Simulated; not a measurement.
# B_i (6-fold void) (+1) in a 54-atom cell of BP (F-43m)

Wanted: the geometry of B_i (6-fold void) at charge +1 in BP (F-43m), and the states that it brings. We take a cell of 54 host atoms with 1 B put in.

Main program and level: unnamed code; plane-wave PAW DFT, r2SCAN; relaxation and single points of a defect supercell at fixed charge in a uniform background.

## (1) The structure

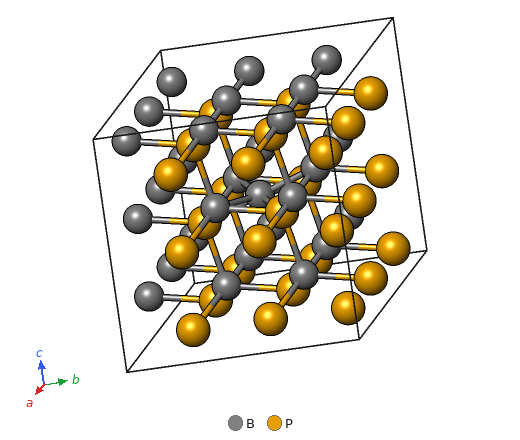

The starting structure, seen slightly off an axis (boron grey, phosphorus orange). Bonds to atoms that aren't drawn are left out.

The cell holds 55 atoms: 28 B and 27 P. Its edges and angles: a = 9.623 Å, b = 9.623 Å, c = 9.623 Å, α = 60.0°, β = 60.0°, γ = 60.0°. It derives from BP (space group F-43m). Nearest the centre at fractional (0.792, 0.125, 0.292): B55 at 0.00 Å, P38 at 1.88 Å, B3 at 1.88 Å, B45 at 1.88 Å, P50 at 1.88 Å, P20 at 1.88 Å, B39 at 1.88 Å, P52 at 2.95 Å. The cell carries charge +1.

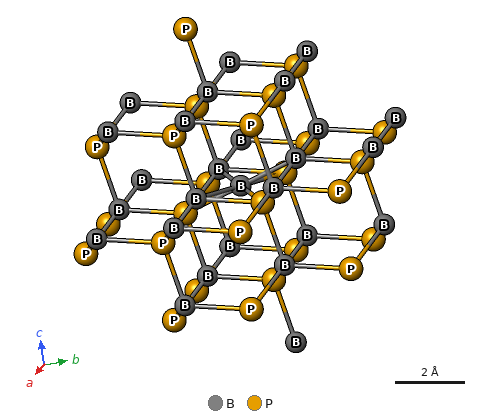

The atoms within 5 Å of the centre.

Coordinates:

```xyz
55
Lattice="0.0000 6.8046 6.8046 6.8046 0.0000 6.8046 6.8046 6.8046 0.0000" Properties=species:S:1:pos:R:3 pbc="T T T"
B     0.0000    0.0000    0.0000
P     3.4023    3.4023    3.4023
B     2.2682    2.2682    0.0000
P     5.6705    5.6705    3.4023
B     4.5364    4.5364    0.0000
P     7.9386    7.9386    3.4023
B     2.2682    0.0000    2.2682
P     5.6705    3.4023    5.6705
B     4.5364    2.2682    2.2682
P     7.9386    5.6705    5.6705
B     6.8046    4.5364    2.2682
P    10.2068    7.9386    5.6705
B     4.5364    0.0000    4.5364
P     7.9386    3.4023    7.9386
B     6.8046    2.2682    4.5364
P    10.2068    5.6705    7.9386
B     9.0727    4.5364    4.5364
P    12.4750    7.9386    7.9386
B     0.0000    2.2682    2.2682
P     3.4023    5.6705    5.6705
B     2.2682    4.5364    2.2682
P     5.6705    7.9386    5.6705
B     4.5364    6.8046    2.2682
P     7.9386   10.2068    5.6705
B     2.2682    2.2682    4.5364
P     5.6705    5.6705    7.9386
B     4.5364    4.5364    4.5364
P     7.9386    7.9386    7.9386
B     6.8046    6.8046    4.5364
P    10.2068   10.2068    7.9386
B     4.5364    2.2682    6.8046
P     7.9386    5.6705   10.2068
B     6.8046    4.5364    6.8046
P    10.2068    7.9386   10.2068
B     9.0727    6.8046    6.8046
P    12.4750   10.2068   10.2068
B     0.0000    4.5364    4.5364
P     3.4023    7.9386    7.9386
B     2.2682    6.8046    4.5364
P     5.6705   10.2068    7.9386
B     4.5364    9.0727    4.5364
P     7.9386   12.4750    7.9386
B     2.2682    4.5364    6.8046
P     5.6705    7.9386   10.2068
B     4.5364    6.8046    6.8046
P     7.9386   10.2068   10.2068
B     6.8046    9.0727    6.8046
P    10.2068   12.4750   10.2068
B     4.5364    4.5364    9.0727
P     7.9386    7.9386   12.4750
B     6.8046    6.8046    9.0727
P    10.2068   10.2068   12.4750
B     9.0727    9.0727    9.0727
P    12.4750   12.4750   12.4750
B     2.8352    7.3716    6.2375
```

Known beforehand: the electronic dielectric constant, 9.31, and the static one, 9.42, computed on the host (DFPT, PBEsol, on the r2SCAN cell), and a cell off the functional's own equilibrium shifts the ionic part.

The cell's shortest repeat is 9.6 Å.

## (2) Relaxing the atoms, r2SCAN

Random displacements of about 0.05 Å break the site symmetry at the start, so that the relaxation can reach a distorted minimum if there is one. Forces are taken on a 2×2×2 shifted mesh. The cell holds 1 electron fewer than the neutral one, with a uniform background that keeps it neutral on the whole.

The input, qp1.relax/input.yaml:

```yaml
crystal:
  lattice:
    - [0.0, 2.26818541, 2.26818541]
    - [2.26818541, 0.0, 2.26818541]
    - [2.26818541, 2.26818541, 0.0]
  atoms:
    - { symbol: B, position: [0.0, 0.0, 0.0] }
    - { symbol: P, position: [0.75, 0.75, 0.75] }
  supercell: [3, 3, 3]
  defects:
    - { interstitial: { symbol: B, position: [0.791667, 0.125, 0.291667] } }
total_charge: 1
basis:
  ecutwfc: 500
  xc_grid: 2
hamiltonian:
  xc: r2scan
  pseudopotentials: { kind: paw, paw: { folder: soft_1 } }
kpoints:
  mp_grid: { grid: [2, 2, 2], shift: [0.5, 0.5, 0.5] }
scf:
  occupations: { method: fixed }
  max_iter: 80
output:
  forces: true
  charged_corrections: { epsilon: 9.31, static_epsilon: 9.42 }
relax:
  f_tol: 0.02
  max_steps: 80
  random_displacement: { amplitude: 0.05, seed: 1397 }
checkpoint:
  write: "../qp1.relax.run"
  compress: false
  write_wavefunctions: true
  write_every: 100000
```

Command:

```
$ dft run input.yaml --threads 4 --pin off --max-ram 7536MiB --backend cpu --events-out ev --progress --plain --runs-dir out
```

Numbers of over 12 decimals in the logs are rounded to 6 here.

Output:

```text
[... repeated set-up lines and file paths are left out, and long positions are rounded to six places ...]
Engine: dft, x86_64-unknown-linux-gnu
Pseudopotentials: kind: paw
Pseudopotential: B, paw, valence charge 3, recommended cutoff 500 eV (meta_gga), soft_1/B.paw
Pseudopotential: P, paw, valence charge 5, recommended cutoff 500 eV (meta_gga), soft_1/P.paw
Functional definition: r2SCAN
  parameter k0 = 0.174
  parameter k1 = 0.065
  parameter a1 = 4.9479
  exchange = r2scan_x(k0 = k0, k1 = k1, a1 = a1)
  correlation = r2scan_c
Crystal: 55 atoms, lattice volume = 630.129 Å³
Basis set: ecut = 500 eV, 16049 PW (Γ), exchange–correlation on 144×144×144 points (8 copies of the dense FFT grid, shifted against one another)
Bands: 164, of which v1, the nominal top of the filled ones, is band 109 counted from 1 (108 counted from 0)
Symmetry: 1 space group operations
k-points: 4 of 8 (time reversal used)
Non-local potential: B, projectors of the file, l = 0: 2, l = 1: 2, l = 2: 1
Non-local potential: P, projectors of the file, l = 0: 2, l = 1: 2, l = 2: 1
PAW form: soft (Blöchl's): semilocal exchange-correlation on the pseudo side does not see the compensation charge
PAW frozen core: B, regenerated for the run's functional (the file was generated under x = pbe(κ = 0.804, μ = 0.219515), c = pbe(β = 0.066725))
PAW frozen core: P, regenerated for the run's functional (the file was generated under x = pbe(κ = 0.804, μ = 0.219515), c = pbe(β = 0.066725))
PAW one-centre angular grid: B, 302 points (default); XC on 223 of its mesh's 2233 points in the sphere
PAW one-centre angular grid: P, 302 points (default); XC on 160 Gauss nodes
Initial density: superposition of atomic densities (chi_scale 0.1, normalization cell, long waves kept (reshape's long-wave potential 0.02 eV rms))
Initial wavefunctions: pseudopotential atomic-orbital guess
Functional: x = r2scan, c = r2scan; τ floored in thin density (d = 2e-4 eV/Å³)
SCF iter   1: F=—  HF=-24920.265137 eV  |F-HF|=—  |Δ(HF+E_count)|=         —  Δρ=8.68e-2  dr2=5.31e1  dr2_τ=5.96e0  ethr=3.10e-3  ⟨swp⟩=5.0  Hψ=2323  notcnv=0  defer=209
preconditioner: auto → Resta (q_TF=auto, 2.286 Å⁻¹)  ε∞=4.5  [insulator: Δε(μ)=0.759 eV  Ē_g=11.698 eV  n_scr=136 (ndim 8)  ℏωp=21.8 eV  f_vac=0.000  ε∞_Penn≈4.5]
SCF iter   2: F=—  HF=-24910.180681 eV  |F-HF|=—  |Δ(HF+E_count)|=    1.01e1  Δρ=4.32e-2  dr2=1.15e1  dr2_τ=2.47e-1  ethr=3.10e-3  ⟨swp⟩=3.0  Hψ=1154  notcnv=0  defer=209
SCF iter   3: F=—  HF=-24908.983645 eV  |F-HF|=—  |Δ(HF+E_count)|=    1.20e0  Δρ=8.61e-3  dr2=5.08e-1  dr2_τ=1.71e-2  ethr=3.10e-3  ⟨swp⟩=2.0  Hψ=781  notcnv=0  defer=208
SCF iter   4: F=—  HF=-24909.018584 eV  |F-HF|=—  |Δ(HF+E_count)|=   3.49e-2  Δρ=1.54e-3  dr2=1.12e-2  dr2_τ=6.46e-4  ethr=2.33e-4  ⟨swp⟩=3.0  Hψ=796  notcnv=0  defer=212
SCF iter   5: F=—  HF=-24909.023903 eV  |F-HF|=—  |Δ(HF+E_count)|=   5.32e-3  Δρ=2.79e-4  dr2=9.24e-4  dr2_τ=4.54e-5  ethr=5.14e-6  ⟨swp⟩=3.0  Hψ=908  notcnv=0  defer=212
SCF iter   6: F=—  HF=-24909.023679 eV  |F-HF|=—  |Δ(HF+E_count)|=   2.24e-4  Δρ=7.61e-5  dr2=6.34e-5  dr2_τ=2.93e-6  ethr=4.24e-7  ⟨swp⟩=3.2  Hψ=995  notcnv=0  defer=212
SCF iter   7: F=-24909.023674 eV  HF=-24909.023675 eV  |F-HF|=3.83e-7  |Δ(HF+E_count)|=   3.75e-6  Δρ=1.65e-5  dr2=1.53e-6  dr2_τ=1.62e-7  ethr=4.59e-9  ⟨swp⟩=6.0  Hψ=2180  notcnv=0
SCF 1 converged in 7 iterations: F = -24909.023674 eV  dr2 = 1.53e-6
  greatest PAW one-centre occupation: 0.766 electrons in one spin orbital (limit 2), on the P atom at site 41 (counted from 0), in its partial waves of l = 0
relax step   1: F+E_penalty+E_count = -24909.02367439 eV  Δ(F+E_penalty+E_count) = +0.000e0 eV  max|allowed force component| = 2.566e0 eV/Å  Δτ_max = 0.0000 Å  (7 SCF iters, dr2 threshold 1.00e-5 eV, accepted)
[... the SCF cycles and remarks between the steps are left out from here to the last step ...]
relax step   2: F+E_penalty+E_count = -24910.58675348 eV  Δ(F+E_penalty+E_count) = -1.563e0 eV  max|allowed force component| = 1.253e0 eV/Å  Δτ_max = 0.0932 Å  (5 SCF iters, dr2 threshold 1.00e-4 eV, accepted)
relax step   3: F+E_penalty+E_count = -24910.94269655 eV  Δ(F+E_penalty+E_count) = -3.559e-1 eV  max|allowed force component| = 5.662e-1 eV/Å  Δτ_max = 0.2000 Å  (5 SCF iters, dr2 threshold 9.82e-5 eV, accepted)
relax step   4: F+E_penalty+E_count = -24911.00997299 eV  Δ(F+E_penalty+E_count) = -6.728e-2 eV  max|allowed force component| = 1.338e-1 eV/Å  Δτ_max = 0.1020 Å  (5 SCF iters, dr2 threshold 6.54e-5 eV, accepted)
relax step   5: F+E_penalty+E_count = -24911.01512390 eV  Δ(F+E_penalty+E_count) = -5.151e-3 eV  max|allowed force component| = 1.201e-2 eV/Å  Δτ_max = 0.0214 Å  (5 SCF iters, dr2 threshold 1.12e-6 eV, accepted)
iter 1 solved again at ethr=6.00e-11 eV; its pass at ethr=3.10e-3 eV (dr2=1.31e-7 eV) is discarded
SCF iter   1: F=—  HF=-24911.015124 eV  |F-HF|=—  |Δ(HF+E_count)|=         —  Δρ=3.31e-6  dr2=1.31e-7  dr2_τ=7.97e-9  ethr=6.00e-11  ⟨swp⟩=1.0  Hψ=1544  notcnv=0  defer=211
SCF iter   2: F=-24911.015124 eV  HF=-24911.015124 eV  |F-HF|=7.98e-9  |Δ(HF+E_count)|=   3.00e-9  Δρ=1.76e-6  dr2=1.72e-8  dr2_τ=6.54e-10  ethr=4.59e-11  ⟨swp⟩=3.0  Hψ=2019  notcnv=0
SCF 6 converged in 2 iterations: F = -24911.015124 eV  dr2 = 1.72e-8
relax step   6: F+E_penalty+E_count = -24911.01512397 eV  Δ(F+E_penalty+E_count) = -6.772e-8 eV  max|allowed force component| = 1.200e-2 eV/Å  Δτ_max = 0.0000 Å  (2 SCF iters, accepted)
NSCF: frozen V_eff on 4 k-points
the band table was solved once a step of the walk had ended and its energy, with any forces and stress, was formed, with the checks that follow a solve (4075 applications of the Hamiltonian). They found nothing against the state; [...]
iter 1 solved again at ethr=7.84e-12 eV; its pass at ethr=3.10e-3 eV (dr2=1.71e-8 eV) is discarded
SCF iter   1: F=—  HF=-24911.015124 eV  |F-HF|=—  |Δ(HF+E_count)|=         —  Δρ=1.76e-6  dr2=1.71e-8  dr2_τ=6.57e-10  ethr=7.84e-12  ⟨swp⟩=1.0  Hψ=1828  notcnv=0
SCF iter   2: F=-24911.015124 eV  HF=-24911.015124 eV  |F-HF|=4.22e-9  |Δ(HF+E_count)|=   6.88e-9  Δρ=1.11e-6  dr2=6.17e-9  dr2_τ=1.10e-10  ethr=7.84e-12  ⟨swp⟩=4.0  Hψ=1314  notcnv=0
SCF 7 converged in 2 iterations: F = -24911.015124 eV  dr2 = 6.17e-9
NSCF: frozen V_eff on 4 k-points
the band table was solved once a step of the walk had ended and its energy, with any forces and stress, was formed, with the checks that follow a solve (2449 applications of the Hamiltonian). They found nothing against the state; [...]
SCF converged after 2 iterations
Free energy (F): -24911.015124 eV
Harris-Foulkes:  -24911.015124 eV  (|F-HF|=4.22e-9)
Internal energy: -24911.015124 eV  (E = F + TS)
E sigma→0 (E₀):  -24911.015124 eV
Fermi energy:    9.888017 eV
--- Per-component energies (eV) ---
  E_band       = 536.207378
  E_kinetic    = 3301.978878
  E_local      = -1657.477007  (includes V_loc(G=0)·N_el)
  E_nonlocal   = 1052.867246
  E_hartree    = 477.908819
  E_xc         = -2764.743395
  E_vxc        = -2974.022184  (∫ρ·V_xc dr)
  E_paw        = -17510.655345  (= ΣΔE_a)
  E_vpaw       = -278.082067  (= ΣTr[D̂ρ^β])
  E_aug_tail   = 0.000008  (compensation charges beyond the density's cutoff)
  E_vtau       = 135.124803  (kinetic-family band-sum trace: ∫τ·v_τ [+ j·A + Jᵃ·Aᵃ] dr)
  E_ewald      = -7807.925204
  E_core_change = -2.969123  (= ΣΔE_core)
  E_smearing   = -0.000000  (= −TS)
  E_closure    = -0.000000  (closes the sum)
  E_deformation_potential = 16.462148  (in the stress; not in F)
  Σ components = -24911.015124   (vs F -24911.015124, Δ=0.00e0)
--- Forces (eV/Å), atoms counted from 1 ---
  atom   1  B     -0.00226619    -0.00178625     0.00921480
  atom   2  P      0.00994782    -0.00488204     0.00316231
  atom   3  B     -0.00045611     0.00818511    -0.01187706
  [... 16 atoms left out ...]
  atom  20  P      0.01196761     0.00781920     0.00191584
  [... 1 atom left out ...]
  atom  22  P      0.00810652    -0.00147507    -0.00662206
  [... 15 atoms left out ...]
  atom  38  P     -0.00169800    -0.00283335     0.00941348
  atom  39  B      0.00390365     0.00475922     0.00578684
  [... 1 atom left out ...]
  atom  41  B     -0.00105042     0.00229097     0.00071935
  [... 3 atoms left out ...]
  atom  45  B      0.00124434    -0.00326640    -0.00711402
  [... 4 atoms left out ...]
  atom  50  P     -0.00188715     0.00157244    -0.00342750
  [... 1 atom left out ...]
  atom  52  P     -0.00051183     0.01044046    -0.00302191
  [... 2 atoms left out ...]
  atom  55  B     -0.00805557    -0.00988253     0.01131781
  max |Σ_I F_I| component: 3.53e-3 eV/Å
--- Charged-cell corrections in eV (Makov–Payne, q = +1.000 e, ε = 9.420) ---
  F (periodic)     = -24911.015124  (uncorrected; the corrections below are reported, never added to it)
  E_corr1          = +0.257494  (monopole, q²α_M/2εL)
  F Makov-Payne    = -24910.757630  (F + E_corr1; no measured alignment; for a localised charge, not one spread in a band: unchecked)
  no potential alignment in this run, which stands beside a crystal: run the host's input off dft write-host-input, and read the two finished runs by dft place-levels (neither reads a slab, a wire or a sheet, whose cell leaves a vacuum)
--- Band table (eV) ---
  k-point 0: bands = ["-7.2046", "-6.1849", "-5.5786", "-5.3015", [... 156 left out ...] "15.6156", "15.7487", "16.3492", "16.5110"]
  k-point 1: bands = ["-7.0600", "-6.2433", "-5.9336", "-5.5561", [... 156 left out ...] "15.7331", "15.7983", "15.8685", "15.9145"]
  [... further k-points left out ...]
--- Relaxed structure (6 steps of the walk, 6 accepted, 0 SCFs on fresh bases) ---
  F+E_penalty+E_count = -24911.01512397 eV   max|allowed force component| = 1.200e-2 eV/Å
  atoms:
    - { symbol: B, position: [0.003697, -0.000137, -0.007368] }
    - { symbol: P, position: [0.250727, 0.248517, 0.250163] }
    - { symbol: B, position: [-0.006321, -0.002743, 0.343747] }
    [... 16 atoms left out ...]
    - { symbol: P, position: [0.584403, 0.254730, 0.237581] }
    [... 1 atom left out ...]
    - { symbol: P, position: [0.581115, 0.247199, 0.590411] }
    [... 15 atoms left out ...]
    - { symbol: P, position: [0.923135, 0.255018, 0.237569] }
    - { symbol: B, position: [0.665291, -0.002763, 0.343695] }
    [... 1 atom left out ...]
    - { symbol: B, position: [0.665149, -0.002882, 0.672591] }
    [... 3 atoms left out ...]
    - { symbol: B, position: [0.665301, 0.325476, 0.343857] }
    [... 4 atoms left out ...]
    - { symbol: P, position: [0.922839, 0.916382, 0.237660] }
    [... 1 atom left out ...]
    - { symbol: P, position: [0.915257, 0.913070, 0.590343] }
    [... 2 atoms left out ...]
    - { symbol: B, position: [0.790011, 0.122058, 0.298094] }
```

Wall time 2.7 min (4 threads of Intel Xeon Platinum 8259CL at 2.50GHz (Skylake/Cascade Lake), shared host); peak memory 3 GiB.

Relaxation path:

```csv
step,energy less that of the first step (eV),largest force component (eV/Å)
1,0.0000,2.5661
2,-1.5631,1.2532
3,-1.9190,0.5662
4,-1.9863,0.1338
5,-1.9915,0.0120
6,-1.9915,0.0120
```

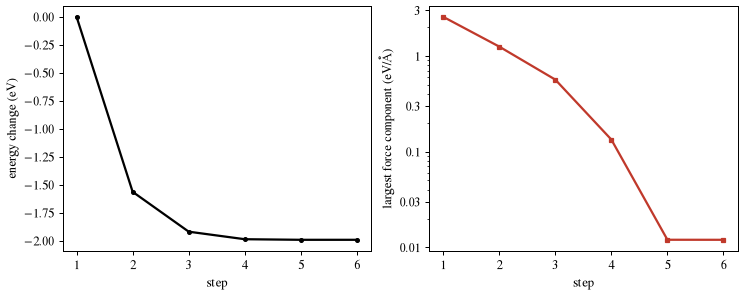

Energy and largest force along the relaxation.

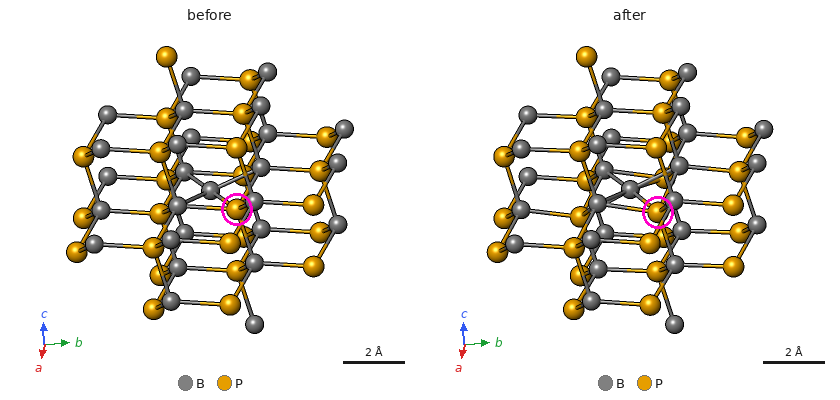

Before and after: the atoms that start within 5 Å of the centre. P38, which moves most, is ringed if it is among them.

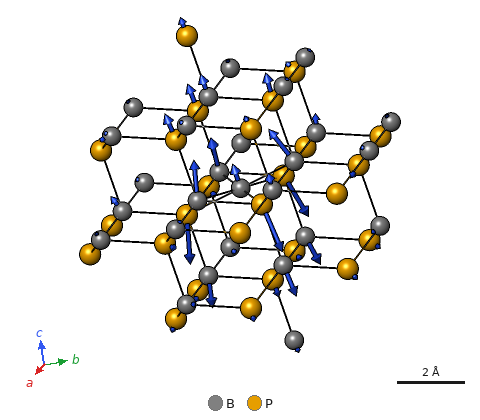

Displacements in the relaxation from the typed sites near the centre, exaggerated, the mean shift taken out; the longest in the cell stands for 0.11 Å.

The atoms that moved most (Å, from the sites as typed, ahead of the random displacement, the mean shift of all atoms taken out):

```csv
atom,dx,dy,dz,length
P38,-0.047,-0.046,0.084,0.107
P20,-0.048,-0.083,0.045,0.106
P50,-0.082,-0.048,0.046,0.105
B45,0.022,0.056,-0.057,0.083
B3,0.056,0.022,-0.056,0.082
B39,0.056,0.055,-0.022,0.082
B7,-0.030,-0.031,0.048,0.064
B43,-0.031,-0.047,0.031,0.064
```

The largest force component ends at 0.0120 eV/Å, within the tolerance of 0.02 eV/Å. The energy fell by 1.99 eV, counted from the randomly displaced start.

Neighbours of B55 at the end:

```csv
atom,distance (Å)
B45,1.858
B3,1.859
B39,1.861
P38,1.940
P20,1.941
P50,1.941
B41,2.943
P22,2.952
P52,2.952
P34,2.954
```

[end of part 1 of 2]

[Logs are printed without paths, hosts, clocks, repeated set-up lines and the standing remarks that a program may print on its own settings, such as how far it seeks lower states.]

[Hosts, paths, dates, database ids (printed as entryN), source tags and the programs' standing remarks are cut or masked in the printed files.]

[A defect's name tells the site on which it was built; relaxed atoms can leave that site.]

[For some hosts the program warned that the k-mesh of the response run may be too coarse for force constants and the static dielectric constant; such warnings are not shown here.]
